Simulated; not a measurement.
# Energy of C along a shift of atoms along one path

System: C (C2/m, 2 atoms in the cell).
Method: DFT PBEsol+D3(BJ), scalar-relativistic, plane waves, PAW, no spin polarisation.

The 7 runs differ only in the geometry, by a shift of atoms along one path in a fixed cell. The shift s is measured from run 4: C1 moves along the Cartesian direction (0.00, 0.00, −1.00), and C2 with it in fixed proportion. The structure derives from an entry of the Crystallography Open Database.

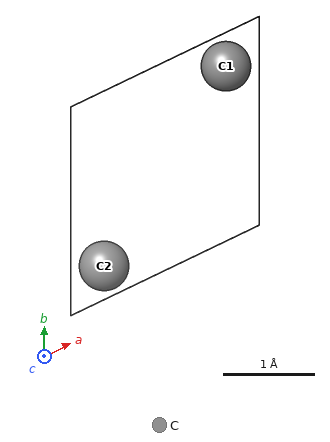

Figure 1. The structure of run 4 (ball-and-stick view of the reduced cell, along the c axis; atoms are numbered from 1 in the order of the input).

## Input of run 4
```yaml
crystal:
  lattice:
    - [1.2291305633, 0.7096388616, 3.2835658809]
    - [-1.2291305633, 0.7096388616, 3.2835658809]
    - [0.0, -1.4192777231, 3.2835658809]
  atoms:
    - { symbol: C, position: [0.1618862968, 0.1618862968, 0.1759779715] }
    - { symbol: C, position: [0.8381137032, 0.8381137032, 0.8240220285] }
basis:
  ecutwfc: 520.0
kpoints:
  mp_grid: { grid: [15, 15, 15] }
hamiltonian:
  xc: pbesol
  dispersion: d3bj
scf:
  occupations: { method: gaussian, width: 0.05 }
output:
  forces: true
  stress: true
  eigenvalues: true
```

Command:
```bash
dft run input.yaml --threads 1 --pin off --max-ram 2048MiB --backend cpu --events-out ev --progress --plain --runs-dir out
```

Lattice vectors (Å) and fractional positions of run 4:
```
   1.229131    0.709639    3.283566
  -1.229131    0.709639    3.283566
   0.000000   -1.419278    3.283566
C   0.161886  0.161886  0.175978
C   0.838114  0.838114  0.824022
```

Run 5 differs from it as follows:
```diff
-    - { symbol: C, position: [0.1618862968, 0.1618862968, 0.1759779715] }
-    - { symbol: C, position: [0.8381137032, 0.8381137032, 0.8240220285] }
+    - { symbol: C, position: [0.1586682506, 0.1586682506, 0.1727599253] }
+    - { symbol: C, position: [0.8413317494, 0.8413317494, 0.8272400747] }
```

## Results, with one run withheld

```tsv
run	shift s of C1 (Å)	free energy per atom, from the lowest run given (meV)	pressure (GPa)	gap on the mesh (eV)	force along the path (eV/Å)
1	−0.0950	148.37	−1.50	0.08	6.278
2	−0.0633	65.65	−0.22	0.02	4.163
3	−0.0317	16.39	0.56	0.07	2.075
4	0.0000	0.00	0.81	0.18	−0.005
5	0.0317	?	?	?	?
6	0.0633	65.61	−0.35	0.40	−4.137
7	0.0950	147.53	−1.72	0.37	−6.199
```

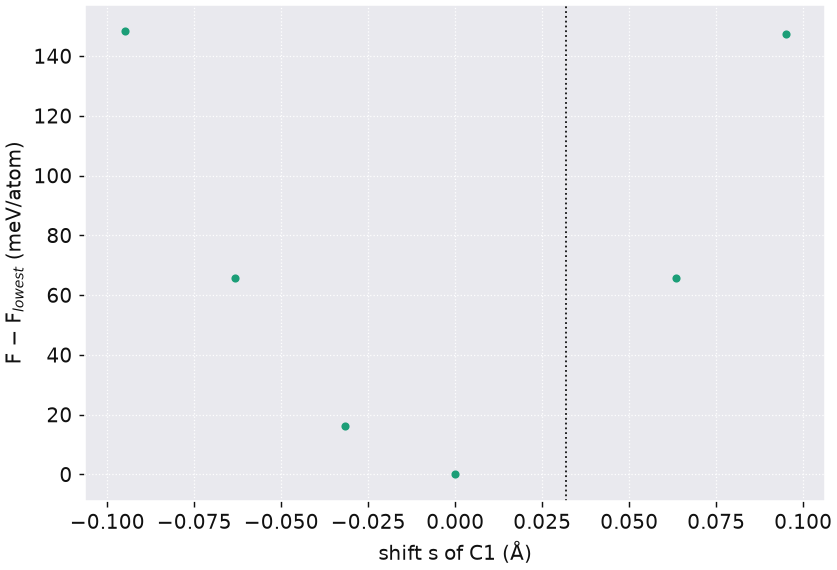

Figure 2. Free energy per atom of the runs given; the dotted line marks run 5.

Estimate the energy of run 5 from the others.

A cubic polynomial in the coordinate, fitted to the 6 runs given, misses them by at most 0.04 meV per atom. With x = s + 0.0053, it reads F = 0.41615 − 171 x + 16408 x² − 804.85 x³ (meV per atom). At run 5 it gives 16.51 meV per atom, and the run itself gives 16.51. The slope of the fit gives a force −dF/ds of −2.080 eV/Å along the path (summed over the atoms that move), and the printed forces give −2.077 eV/Å. The fit has its minimum at s = −0.0001 Å. The gap on the mesh lies between 0.02 eV (run 2) and 0.40 eV (run 6); run 5 has 0.31 eV. These are gaps of this functional on this mesh, which can miss the band edges; they aren't the measured gap.

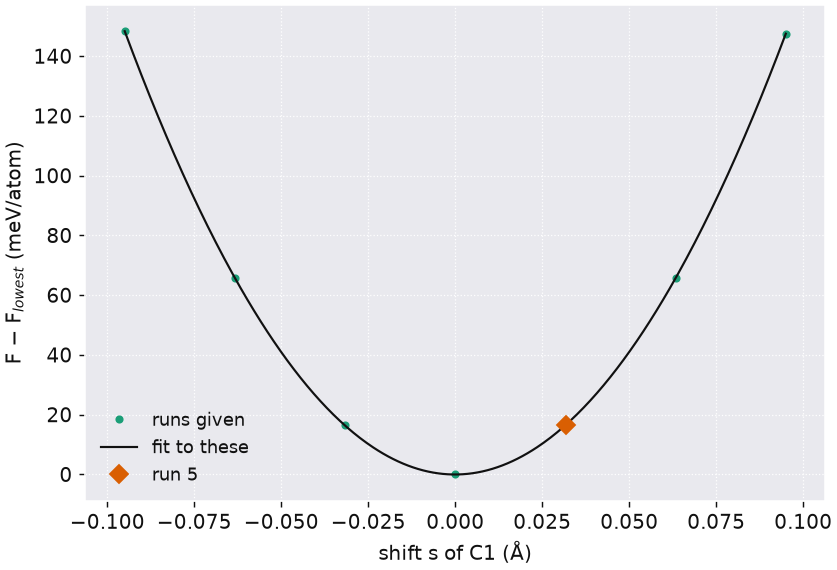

Figure 3. The fit and the withheld run.

## Output, shortened to warnings, some set-up lines, iterations and results (run 5)
```
Basis set: ecut = 520 eV, 451 PW (Γ), FFT grids on a1−a3, a2−a3, a3, exchange–correlation on 40×40×54 points (8 copies of the dense FFT grid, shifted against one another)
Symmetry: 4 space group operations
k-points: 904 of 3375
Initial density: superposition of atomic densities (neutral atoms: chi_scale 0, normalization atom), corrected by the library's trained network
[...]
SCF iter   1: F=—  HF=-493.524936 eV  |F-HF|=—  |Δ(HF+E_count)|=         —  Δρ=3.53e-3  dr2=1.63e-3  ethr=1.77e-3  ⟨swp⟩=4.2  Hψ=47031  notcnv=0
SCF iter   2: F=—  HF=-493.525263 eV  |F-HF|=—  |Δ(HF+E_count)|=   3.27e-4  Δρ=1.51e-3  dr2=2.45e-4  ethr=2.03e-5  ⟨swp⟩=2.3  Hψ=17999  notcnv=0
SCF iter   3: F=—  HF=-493.525359 eV  |F-HF|=—  |Δ(HF+E_count)|=   9.58e-5  Δρ=2.08e-4  dr2=6.57e-6  ethr=3.07e-6  ⟨swp⟩=3.0  Hψ=10871  notcnv=0
SCF iter   4: F=—  HF=-493.525366 eV  |F-HF|=—  |Δ(HF+E_count)|=   6.44e-6  Δρ=3.50e-5  dr2=1.91e-7  ethr=8.21e-8  ⟨swp⟩=3.0  Hψ=11107  notcnv=0
SCF iter   5: F=-493.525366 eV  HF=-493.525366 eV  |F-HF|=8.99e-10  |Δ(HF+E_count)|=   2.47e-7  Δρ=2.86e-6  dr2=5.26e-10  ethr=2.38e-9  ⟨swp⟩=2.1  Hψ=10531  notcnv=0
SCF iter   6: F=-493.525366 eV  HF=-493.525366 eV  |F-HF|=8.07e-12  |Δ(HF+E_count)|=  8.89e-10  Δρ=5.68e-7  dr2=2.80e-11  ethr=6.57e-12  ⟨swp⟩=1.3  Hψ=22585  notcnv=0
SCF 1 converged in 6 iterations: F = -493.525366 eV  dr2 = 2.80e-11
SCF converged after 6 iterations
Free energy (F): -493.525366 eV
Harris-Foulkes:  -493.525366 eV  (|F-HF|=8.07e-12)
Internal energy: -493.525366 eV  (E = F + TS)
E sigma→0 (E₀):  -493.525366 eV
Fermi energy:    7.164442 eV
--- Per-component energies (eV) ---
  E_band       = -15.339521
  E_kinetic    = 181.668507
  E_local      = -293.991256  (includes V_loc(G=0)·N_el)
  E_nonlocal   = 54.991580
  E_hartree    = 87.146318
  E_xc         = -95.234615
  E_vxc        = -118.374757  (∫ρ·V_xc dr)
  E_paw        = -190.983427  (= ΣΔE_a)
  E_vpaw       = -13.926182  (= ΣTr[D̂ρ^β])
  E_aug_tail   = 0.000011  (compensation charges beyond the density's cutoff)
  E_ewald      = -236.939415
  E_disp       = -0.225270  (pairwise vdW)
  E_core_change = 0.042201  (= ΣΔE_core)
  E_smearing   = -0.000000  (= −TS)
  E_closure    = -0.000000  (closes the sum)
  Σ components = -493.525366   (vs F -493.525366, Δ=0.00e0)
--- Forces (eV/Å), atoms counted from 1 ---
  atom   1  C      0.00000000     2.30775359     1.03849695
  atom   2  C      0.00000000    -2.30775359    -1.03849695
  max |Σ_I F_I| component: 0.00e0 eV/Å
--- Stress (GPa, compression-positive) ---
       -3.767129       0.000000       0.000000
        0.000000       6.095185      -1.381877
        0.000000      -1.381877      -0.819415
  P = ⅓ Tr σ = 0.5029 GPa (5.029 kbar)
```

Time and hardware: 7 timed runs behind this (PBEsol+D3(BJ) single point; inputs of 2 atoms) needed 7.5 to 9 s of wall time each (median 7.6 s), on one thread of AMD EPYC 7R43 (Zen 3). The hosts were shared, so the times are rough. The program was a development build.
